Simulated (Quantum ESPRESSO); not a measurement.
# BP (F-43m): phonons against volume, part 5 of 8

Aim: how the vibrations of BP shift with volume, and the expansion that follows.

Experimental results on record:
- volume expansion coefficient 9.6 1e-6/K near room temperature (given in “Thermal expansion coefficients of high thermal conducting BAs and BP materials (three times its linear coefficient)”, 2019, arxiv:1906.04101)

Quantum ESPRESSO 7.5; DFT PBE, scalar-relativistic, plane waves, GBRV ultrasoft pseudopotentials.

So far. Step 4 (Self-consistent run): On a basis chosen for the relaxed cell the pressure is -0.001 GPa, small enough for phonons. Step 5 (Zone-centre response): The Born charges sum to zero within 0.0021 e; the rest is removed before use. Acoustic frequencies in this log differ from zero by the error of the sum rule, which ph.x does not impose.

### Step 6. Forces on a displaced cell

System of this step: BP. The cell holds 54 atoms: 27 B and 27 P. Its edges and angles: a = 9.645 Å, b = 9.645 Å, c = 9.645 Å, α = 60.0°, β = 60.0°, γ = 60.0°. It derives from BP, repeated 3×3×3.

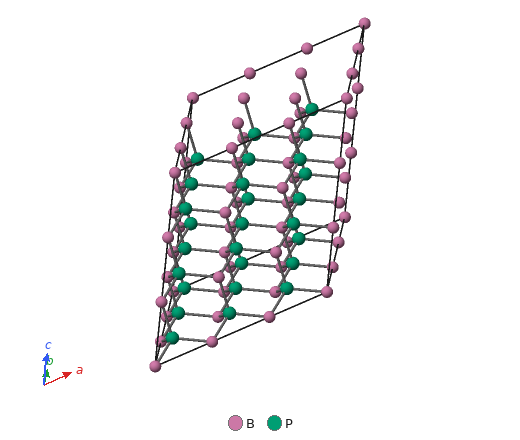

The cell of this step (boron pink, phosphorus teal). Bonds to atoms that aren't drawn are left out. Some periodic images of atoms are drawn too.

Input file disp-00001.in:

```
 &control
    calculation='scf',
    prefix='x',
    outdir='./tmp',
    pseudo_dir='./pseudo',
    tprnfor=.true.,
    disk_io='none',
 /
 &system
    ibrav=0,
    nat=54,
    ntyp=2,
    ecutwfc=40.0,
    ecutrho=240.0,
    occupations='fixed',
    nbnd=110,
 /
 &electrons
    conv_thr=1.0d-11,
    mixing_beta=0.7,
    electron_maxstep=100,
 /
ATOMIC_SPECIES
 B      10.8100  B.upf
 P      30.9738  P.upf
CELL_PARAMETERS angstrom
     0.000000000    6.819751497    6.819751497
     6.819751497    0.000000000    6.819751497
     6.819751497    6.819751497    0.000000000
ATOMIC_POSITIONS crystal
 B      0.002073702   0.000000000   0.000000000
 B      0.333333333   0.000000000   0.000000000
 B      0.666666667   0.000000000   0.000000000
 B      0.000000000   0.333333333   0.000000000
 B      0.333333333   0.333333333   0.000000000
 B      0.666666667   0.333333333   0.000000000
 B      0.000000000   0.666666667   0.000000000
 B      0.333333333   0.666666667   0.000000000
 B      0.666666667   0.666666667   0.000000000
 B      0.000000000   0.000000000   0.333333333
 B      0.333333333   0.000000000   0.333333333
 B      0.666666667   0.000000000   0.333333333
 B      0.000000000   0.333333333   0.333333333
 B      0.333333333   0.333333333   0.333333333
 B      0.666666667   0.333333333   0.333333333
 B      0.000000000   0.666666667   0.333333333
 B      0.333333333   0.666666667   0.333333333
 B      0.666666667   0.666666667   0.333333333
 B      0.000000000   0.000000000   0.666666667
 B      0.333333333   0.000000000   0.666666667
 B      0.666666667   0.000000000   0.666666667
 B      0.000000000   0.333333333   0.666666667
 B      0.333333333   0.333333333   0.666666667
 B      0.666666667   0.333333333   0.666666667
 B      0.000000000   0.666666667   0.666666667
 B      0.333333333   0.666666667   0.666666667
 B      0.666666667   0.666666667   0.666666667
 P      0.083333333   0.083333333   0.083333333
 P      0.416666667   0.083333333   0.083333333
 P      0.750000000   0.083333333   0.083333333
 P      0.083333333   0.416666667   0.083333333
 P      0.416666667   0.416666667   0.083333333
 P      0.750000000   0.416666667   0.083333333
 P      0.083333333   0.750000000   0.083333333
 P      0.416666667   0.750000000   0.083333333
 P      0.750000000   0.750000000   0.083333333
 P      0.083333333   0.083333333   0.416666667
 P      0.416666667   0.083333333   0.416666667
 P      0.750000000   0.083333333   0.416666667
 P      0.083333333   0.416666667   0.416666667
 P      0.416666667   0.416666667   0.416666667
 P      0.750000000   0.416666667   0.416666667
 P      0.083333333   0.750000000   0.416666667
 P      0.416666667   0.750000000   0.416666667
 P      0.750000000   0.750000000   0.416666667
 P      0.083333333   0.083333333   0.750000000
 P      0.416666667   0.083333333   0.750000000
 P      0.750000000   0.083333333   0.750000000
 P      0.083333333   0.416666667   0.750000000
 P      0.416666667   0.416666667   0.750000000
 P      0.750000000   0.416666667   0.750000000
 P      0.083333333   0.750000000   0.750000000
 P      0.416666667   0.750000000   0.750000000
 P      0.750000000   0.750000000   0.750000000
K_POINTS automatic
 3 3 3 0 0 0
```

On the command line:

```
$ OMP_NUM_THREADS=1 mpirun -n 4 pw.x -nk 4 -in disp-00001.in > disp-00001.out
```

The log of the run:

```text
[banner, memory and clock lines left out]
Program PWSCF v.7.5

     Message from routine setup:
     using ibrav=0 with symmetry is DISCOURAGED, use correct ibrav instead

     G-vector sticks info

     bravais-lattice index     =            0
     lattice parameter (alat)  =      18.2256  a.u.
     unit-cell volume          =    4280.8720 (a.u.)^3
     number of atoms/cell      =           54
     number of atomic types    =            2
     number of electrons       =       216.00
     number of Kohn-Sham states=          110
     kinetic-energy cutoff     =      40.0000  Ry
     charge density cutoff     =     240.0000  Ry
     scf convergence threshold =      1.0E-11
     mixing beta               =       0.7000
     number of iterations used =            8  plain     mixing
     Exchange-correlation=  SLA  PW   PBX  PBC
                           (   1   4   3   4   0   0   0)

     celldm(1)=  18.225624  celldm(2)=   0.000000  celldm(3)=   0.000000
     celldm(4)=   0.000000  celldm(5)=   0.000000  celldm(6)=   0.000000

     crystal axes: (cart. coord. in units of alat)
               a(1) = (   0.000000   0.707107   0.707107 )
               a(2) = (   0.707107   0.000000   0.707107 )
               a(3) = (   0.707107   0.707107   0.000000 )

     reciprocal axes: (cart. coord. in units 2 pi/alat)
               b(1) = ( -0.707107  0.707107  0.707107 )
               b(2) = (  0.707107 -0.707107  0.707107 )
               b(3) = (  0.707107  0.707107 -0.707107 )

     PseudoPot. # 1 for B  read from file:
     ./pseudo/B.upf
     Pseudo is Ultrasoft + core correction, Zval =  3.0
     Using radial grid of  781 points,  4 beta functions with:
                l(1) =   0
                l(2) =   0
                l(3) =   1
                l(4) =   1
     Q(r) pseudized with  8 coefficients,  rinner =    1.100   1.100   1.100

     PseudoPot. # 2 for P  read from file:
     ./pseudo/P.upf
     Pseudo is Ultrasoft + core correction, Zval =  5.0
     Using radial grid of  903 points,  6 beta functions with:
                l(1) =   0
                l(2) =   0
                l(3) =   1
                l(4) =   1
                l(5) =   2
                l(6) =   2
     Q(r) pseudized with  8 coefficients,  rinner =    1.300   1.300   1.300
                                                       1.300   1.300

     atomic species   valence    mass     pseudopotential
     B                 3.00    10.81000     B ( 1.00)
     P                 5.00    30.97380     P ( 1.00)

      2 Sym. Ops. (no inversion) found

   Cartesian axes

     site n.     atom                  positions (alat units)
         1        B      tau(   1) = (   0.0000000   0.0014663   0.0014663  )
         2        B      tau(   2) = (   0.0000000   0.2357023   0.2357023  )
         3        B      tau(   3) = (   0.0000000   0.4714045   0.4714045  )
         4        B      tau(   4) = (   0.2357023   0.0000000   0.2357023  )
         5        B      tau(   5) = (   0.2357023   0.2357023   0.4714045  )
         6        B      tau(   6) = (   0.2357023   0.4714045   0.7071068  )
         7        B      tau(   7) = (   0.4714045   0.0000000   0.4714045  )
         8        B      tau(   8) = (   0.4714045   0.2357023   0.7071068  )
         9        B      tau(   9) = (   0.4714045   0.4714045   0.9428090  )
        10        B      tau(  10) = (   0.2357023   0.2357023   0.0000000  )
        11        B      tau(  11) = (   0.2357023   0.4714045   0.2357023  )
        12        B      tau(  12) = (   0.2357023   0.7071068   0.4714045  )
        13        B      tau(  13) = (   0.4714045   0.2357023   0.2357023  )
        14        B      tau(  14) = (   0.4714045   0.4714045   0.4714045  )
        15        B      tau(  15) = (   0.4714045   0.7071068   0.7071068  )
        16        B      tau(  16) = (   0.7071068   0.2357023   0.4714045  )
[...]
20        B      tau(  20) = (   0.4714045   0.7071068   0.2357023  )
        21        B      tau(  21) = (   0.4714045   0.9428090   0.4714045  )
        22        B      tau(  22) = (   0.7071068   0.4714045   0.2357023  )
        23        B      tau(  23) = (   0.7071068   0.7071068   0.4714045  )
        24        B      tau(  24) = (   0.7071068   0.9428090   0.7071068  )
        25        B      tau(  25) = (   0.9428090   0.4714045   0.4714045  )
        26        B      tau(  26) = (   0.9428090   0.7071068   0.7071068  )
        27        B      tau(  27) = (   0.9428090   0.9428090   0.9428090  )
        28        P      tau(  28) = (   0.1178511   0.1178511   0.1178511  )
        29        P      tau(  29) = (   0.1178511   0.3535534   0.3535534  )
        30        P      tau(  30) = (   0.1178511   0.5892557   0.5892557  )
        31        P      tau(  31) = (   0.3535534   0.1178511   0.3535534  )
        32        P      tau(  32) = (   0.3535534   0.3535534   0.5892557  )
        33        P      tau(  33) = (   0.3535534   0.5892557   0.8249579  )
        34        P      tau(  34) = (   0.5892557   0.1178511   0.5892557  )
        35        P      tau(  35) = (   0.5892557   0.3535534   0.8249579  )
        36        P      tau(  36) = (   0.5892557   0.5892557   1.0606602  )
        37        P      tau(  37) = (   0.3535534   0.3535534   0.1178511  )
        38        P      tau(  38) = (   0.3535534   0.5892557   0.3535534  )
        39        P      tau(  39) = (   0.3535534   0.8249579   0.5892557  )
        40        P      tau(  40) = (   0.5892557   0.3535534   0.3535534  )
        41        P      tau(  41) = (   0.5892557   0.5892557   0.5892557  )
        42        P      tau(  42) = (   0.5892557   0.8249579   0.8249579  )
        43        P      tau(  43) = (   0.8249579   0.3535534   0.5892557  )
[...]
47        P      tau(  47) = (   0.5892557   0.8249579   0.3535534  )
        48        P      tau(  48) = (   0.5892557   1.0606602   0.5892557  )
        49        P      tau(  49) = (   0.8249579   0.5892557   0.3535534  )
        50        P      tau(  50) = (   0.8249579   0.8249579   0.5892557  )
        51        P      tau(  51) = (   0.8249579   1.0606602   0.8249579  )
        52        P      tau(  52) = (   1.0606602   0.5892557   0.5892557  )
        53        P      tau(  53) = (   1.0606602   0.8249579   0.8249579  )
        54        P      tau(  54) = (   1.0606602   1.0606602   1.0606602  )

     number of k points=    10
                       cart. coord. in units 2pi/alat
        k(    1) = (   0.0000000   0.0000000   0.0000000), wk =   0.0740741
[...]
iteration #  9     ecut=    40.00 Ry     beta= 0.70
     Davidson diagonalization with overlap
     ethr =  1.49E-08,  avg # of iterations =  3.8

     total energy              =    -593.28267894 Ry
     estimated scf accuracy    <       0.00000066 Ry

     iteration # 10     ecut=    40.00 Ry     beta= 0.70
     Davidson diagonalization with overlap
     ethr =  3.06E-10,  avg # of iterations =  7.1

     total energy              =    -593.28267928 Ry
     estimated scf accuracy    <       0.00000307 Ry

     iteration # 11     ecut=    40.00 Ry     beta= 0.70
     Davidson diagonalization with overlap
     ethr =  3.06E-10,  avg # of iterations =  3.2

     total energy              =    -593.28267950 Ry
     estimated scf accuracy    <       0.00000028 Ry

     iteration # 12     ecut=    40.00 Ry     beta= 0.70
     Davidson diagonalization with overlap
     ethr =  1.30E-10,  avg # of iterations =  4.0

     total energy              =    -593.28267952 Ry
     estimated scf accuracy    <       0.00000005 Ry

     iteration # 13     ecut=    40.00 Ry     beta= 0.70
     Davidson diagonalization with overlap
     ethr =  2.30E-11,  avg # of iterations =  3.9

     total energy              =    -593.28267953 Ry
     estimated scf accuracy    <          7.0E-10 Ry

     iteration # 14     ecut=    40.00 Ry     beta= 0.70
     Davidson diagonalization with overlap
     ethr =  3.23E-13,  avg # of iterations = 16.1

     total energy              =    -593.28267954 Ry
     estimated scf accuracy    <          6.2E-10 Ry

     iteration # 15     ecut=    40.00 Ry     beta= 0.70
     Davidson diagonalization with overlap
     ethr =  2.87E-13,  avg # of iterations =  1.3

     total energy              =    -593.28267954 Ry
     estimated scf accuracy    <          2.4E-10 Ry

     iteration # 16     ecut=    40.00 Ry     beta= 0.70
     Davidson diagonalization with overlap
     ethr =  1.10E-13,  avg # of iterations =  1.5

     total energy              =    -593.28267954 Ry
     estimated scf accuracy    <          1.1E-10 Ry

     iteration # 17     ecut=    40.00 Ry     beta= 0.70
     Davidson diagonalization with overlap
     ethr =  1.00E-13,  avg # of iterations =  2.3

     End of self-consistent calculation

          k = 0.0000 0.0000 0.0000 ( 18197 PWs)   bands (ev):

    -6.2631  -4.3658  -4.3596  -4.3589  -4.3589  -4.3589  -4.3589  -4.3582
    -4.3523  -3.6922  -3.6870  -3.6869  -3.6869  -3.6869  -3.6818  -1.8839
    -1.8728  -1.8724  -1.8718  -1.8717  -1.8714  -1.8714  -1.8711  -1.8710
    -1.8705  -1.8700  -1.8592   1.3295   1.3371   1.3375   1.3378   1.3385
     1.3392   1.3392   1.3399   1.3406   1.3409   1.3412   1.3487   2.4338
     2.4371   2.4401   2.4401   2.4401   2.4401   2.4431   2.4462   2.8445
     2.8455   2.8493   2.8502   2.8506   2.8510   2.8510   2.8514   2.8519
     2.8527   2.8566   2.8575   3.5492   3.5537   3.5548   3.5548   3.5559
     3.5604   5.6600   5.6680   5.6688   5.6692   5.6695   5.6695   5.6695
     5.6695   5.6698   5.6703   5.6710   5.6785   6.0919   6.0967   6.1004
     6.1005   6.1006   6.1011   6.1011   6.1016   6.1017   6.1018   6.1056
     6.1106   7.6577   7.6748   7.6770   7.6774   7.6781   7.6782   7.6785
     7.6785   7.6785   7.6786   7.6789   7.6790   7.6797   7.6800   7.6825
     7.6997   9.1330   9.1387   9.1445  10.5334  10.5404

          k = 0.2357 0.2357-0.2357 ( 18306 PWs)   bands (ev):

    -6.0419  -5.3895  -4.5488  -4.5462  -4.5438  -4.3210  -4.3185  -4.3160
    -3.7785  -3.7759  -3.7733  -3.2134  -2.8690  -2.8662  -2.8636  -2.7211
    -2.7183  -2.7155  -1.8636  -1.8587  -1.8583  -1.8583  -1.8579  -1.8534
[...]
8.1665   8.1741   8.7847   8.7932  10.9014  10.9079

          k = 0.4714 0.0000-0.0000 ( 18278 PWs)   bands (ev):

[...]
8.2249   8.2274   8.2285   8.2299  10.4166  11.0797

          k =-0.0000-0.4714 0.4714 ( 18258 PWs)   bands (ev):

[...]
7.6038   7.9177   7.9179   8.8016  10.7570  11.7307

          k =-0.2357 0.2357 0.2357 ( 18306 PWs)   bands (ev):

[...]
8.1667   8.1711   8.7844   8.7892  10.9024  10.9056

          k = 0.2357 0.2357 0.2357 ( 18306 PWs)   bands (ev):

[...]
8.1694   8.1739   8.7885   8.7935  10.9049  10.9059

          k = 0.0000 0.4714-0.0000 ( 18278 PWs)   bands (ev):

[...]
8.2213   8.2271   8.2277   8.2348  10.4166  11.0798

          k = 0.0000-0.4714-0.4714 ( 18258 PWs)   bands (ev):

[...]
7.6038   7.9135   7.9222   8.8015  10.7572  11.7282

          k =-0.4714 0.0000-0.4714 ( 18258 PWs)   bands (ev):

[...]
7.6065   7.9139   7.9189   8.8052  10.7586  11.7278

          k = 0.4714 0.0000-0.4714 ( 18258 PWs)   bands (ev):

[...]
1.6858   1.6917   2.1204   2.1235   2.7633   2.7668   2.7692   2.7695
     3.3418   3.3468   3.3487   3.9723   3.9755   3.9769   3.9787   4.2561
     4.2597   4.2730   4.3720   4.3748   4.4972   4.6170   4.6177   4.8160
     4.8193   5.0219   5.0247   5.0261   5.0292   5.1353   5.1379   5.1680
     5.1693   5.1703   5.1710   5.1787   5.2793   5.2803   5.2820   5.2840
     5.8406   5.8418   5.8874   5.8923   6.0955   6.1001   6.2666   6.2690
     6.3767   6.3786   6.3797   6.3865   6.5353   6.8840   6.8884   6.8896
     6.8919   7.1040   7.1093   7.2254   7.4706   7.4773   7.5541   7.5608
     7.6013   7.9166   7.9219   8.7979  10.7557  11.7270

     highest occupied, lowest unoccupied level (ev):     9.1445   10.4166

!    total energy              =    -593.28267954 Ry
     estimated scf accuracy    <          1.1E-12 Ry

     The total energy is the sum of the following terms:
     one-electron contribution =     180.46085031 Ry
     hartree contribution      =      34.36693708 Ry
     xc contribution           =    -242.62321675 Ry
     ewald contribution        =    -565.48725018 Ry

     convergence has been achieved in  17 iterations

     Forces acting on atoms (cartesian axes, Ry/au):

     atom    1 type  1   force =    -0.00040242   -0.01051715   -0.01051715
     atom    2 type  1   force =     0.00027770    0.00037717    0.00037717
     atom    3 type  1   force =    -0.00027455    0.00036112    0.00036112
     atom    4 type  1   force =     0.00005997   -0.00024066    0.00003558
     atom    5 type  1   force =    -0.00000014    0.00002741    0.00002724
     atom    6 type  1   force =    -0.00005872    0.00003163   -0.00023835
     atom    7 type  1   force =     0.00033346   -0.00051779    0.00030973
     atom    8 type  1   force =    -0.00033761    0.00030979   -0.00051380
     atom    9 type  1   force =    -0.00000020    0.00002731    0.00002731
     atom   10 type  1   force =     0.00005997    0.00003558   -0.00024066
     atom   11 type  1   force =    -0.00000014    0.00002724    0.00002741
     atom   12 type  1   force =    -0.00005872   -0.00023835    0.00003163
     atom   13 type  1   force =     0.00002932   -0.00000185   -0.00000185
     atom   14 type  1   force =    -0.00002894   -0.00000176   -0.00000176
     atom   15 type  1   force =     0.00000020    0.00002830    0.00002830
     atom   16 type  1   force =    -0.00000076   -0.00002594   -0.00002561
[...]
atom   47 type  2   force =     0.00000570   -0.00008005   -0.00006015
     atom   48 type  2   force =    -0.00000433   -0.00006084   -0.00008036
     atom   49 type  2   force =    -0.00006125   -0.00001335    0.00002359
     atom   50 type  2   force =     0.00000013   -0.00001622   -0.00001676
     atom   51 type  2   force =     0.00006174    0.00002440   -0.00001396
     atom   52 type  2   force =    -0.00008530   -0.00001890   -0.00001890
     atom   53 type  2   force =     0.00008374   -0.00001850   -0.00001850
     atom   54 type  2   force =     0.00000018   -0.00002175   -0.00002175

     Total force =     0.017361     Total SCF correction =     0.000002
     Message from routine punch:
     Nothing written, as per user request (disk_io='none')
```

Wall time 13 min (4 MPI ranks of Arm Neoverse V1, shared host); 52 min of CPU time.

This step gave:

```
gap on the k-mesh : 1.272 eV
```

Force (size) by element, in eV/Å:

```
element  atoms   mean  spread (r.m.s.)  least  largest
      B     27  0.019            0.072  0.001    0.383
      P     27  0.017            0.040  0.000    0.158
```

The atoms with the largest values:

```
atom       x, y, z (Å)            force (eV/Å)
  B1  0.00, 0.01, 0.01  -0.010, -0.270, -0.270
 P28  1.14, 1.14, 1.14     0.067, 0.101, 0.101
 P30  1.14, 5.68, 5.68    -0.058, 0.094, 0.094
 P34  5.68, 1.14, 5.68     0.001, 0.035, 0.036
 P46  5.68, 5.68, 1.14     0.001, 0.036, 0.035
  B7  4.55, 0.00, 4.55    0.009, -0.013, 0.008
 B19  4.55, 4.55, 0.00    0.009, 0.008, -0.013
 B20  4.55, 6.82, 2.27   -0.009, -0.013, 0.008
```

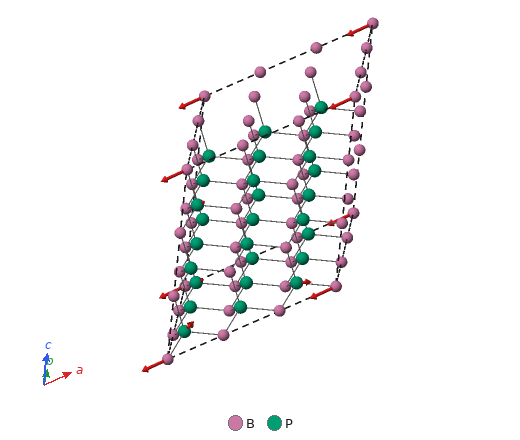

Force as arrows, the longest 0.383 eV/Å. Bonds to atoms that aren't drawn are left out. Some periodic images of atoms are drawn too.

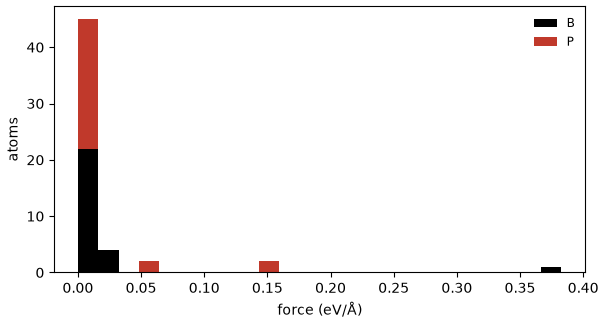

Force as a stacked histogram.

At this level the gap is 1.27 eV on the k-mesh of the self-consistent run, which can miss the band edges.

### Step 7. A displaced supercell

One atom (for the harmonic constants) or a pair of atoms (for the cubic ones) is moved by a few hundredths of an ångström; the forces on all atoms give a column of force constants. The threshold is tight because the forces are small.

disp-00002.in, as its differences from disp-00001.in of step 6:

```diff
@@ -30,3 +30,3 @@
 ATOMIC_POSITIONS crystal
- B      0.002073702   0.000000000   0.000000000
+ B      0.000000000   0.000000000   0.000000000
  B      0.333333333   0.000000000   0.000000000
@@ -57,3 +57,3 @@
  B      0.666666667   0.666666667   0.666666667
- P      0.083333333   0.083333333   0.083333333
+ P      0.085407036   0.083333333   0.083333333
  P      0.416666667   0.083333333   0.083333333
```

On the command line:

```
$ OMP_NUM_THREADS=1 mpirun -n 4 pw.x -nk 4 -in disp-00002.in > disp-00002.out
```

The log of the run:

```text
[banner, memory and clock lines left out]
Program PWSCF v.7.5

     Message from routine setup:
     using ibrav=0 with symmetry is DISCOURAGED, use correct ibrav instead

     G-vector sticks info

     bravais-lattice index     =            0
     lattice parameter (alat)  =      18.2256  a.u.
     unit-cell volume          =    4280.8720 (a.u.)^3
     number of atoms/cell      =           54
     number of atomic types    =            2
     number of electrons       =       216.00
[...]
atom    1 type  1   force =     0.00225560    0.00365010    0.00365010
     atom    2 type  1   force =    -0.00259092    0.00392584    0.00392584
     atom    3 type  1   force =    -0.00000058    0.00006735    0.00006735
[...]
atom   53 type  2   force =    -0.00000054    0.00002067    0.00002067
     atom   54 type  2   force =    -0.00007353    0.00000649    0.00000649

     Total force =     0.019497     Total SCF correction =     0.000002
     Message from routine punch:
     Nothing written, as per user request (disk_io='none')
[key lines of the parts left out:]
!    total energy              =    -593.28263599 Ry
convergence has been achieved in  21 iterations
```

Elapsed: 14 min, on 4 MPI ranks; 55 min of CPU time.

[end of part 5 of 8]

[Logs are printed without paths, hosts, clocks, repeated set-up lines and the standing remarks that a program may print on its own settings, such as how far it seeks lower states.]

[Hosts, paths, dates, database ids (printed as entryN), source tags and the programs' standing remarks are cut or masked in the printed files.]

[A step with changed settings may run another functional than the one named; its input shows which.]

[Of the runs on displaced cells, only some may be shown.]
